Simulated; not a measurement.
# Monte Carlo for the magnet BaFeO₃

BaFeO₃ (space group Pm3̄m, No. 221), a = 3.952 Å. Exchange couplings were computed with PBEsol+U (a plane-wave cutoff of 420 eV and 8 × 8 × 8 k-points), with U = 4.5 eV on Fe d, in the ferromagnetic state. A classical Heisenberg model with these couplings (pairs out to 11.9 Å, 512 spins in a periodic cell) was then sampled by Monte Carlo. The order parameter is 1 when all spins follow the pattern of the state that the couplings come from.

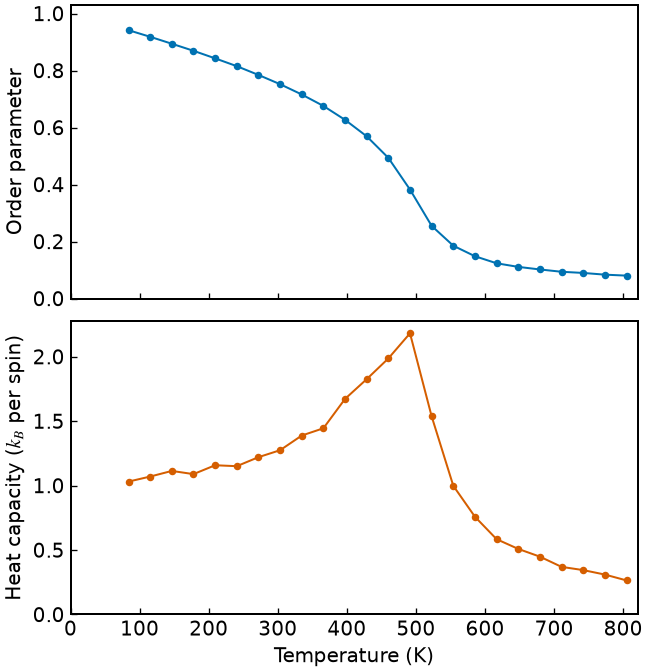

The heat capacity is highest at 491 K, and the order parameter falls through one half at 457 K. Mean-field theory with the same couplings gives 700 K, 42 % more: it leaves out fluctuations, and the small cell moves the peak down by a few per cent too. Above the transition the order parameter doesn't drop to zero, because the cell holds only 512 spins. The real crystal takes a spiral order below about 111 K (arXiv:1409.5538); these couplings favour a collinear order instead. The cell is a computed one from the Materials Project, not a measured one.

Measured cost: 64 s on 4 threads of Arm Neoverse V1, shared host (SCF, exchange couplings and bands, from a saved state, PBEsol+U, spin-polarised, BaFeO3, 5 atoms, k-mesh 8×8×8, cutoff 420 eV). The earlier runs whose files it reads are not counted.
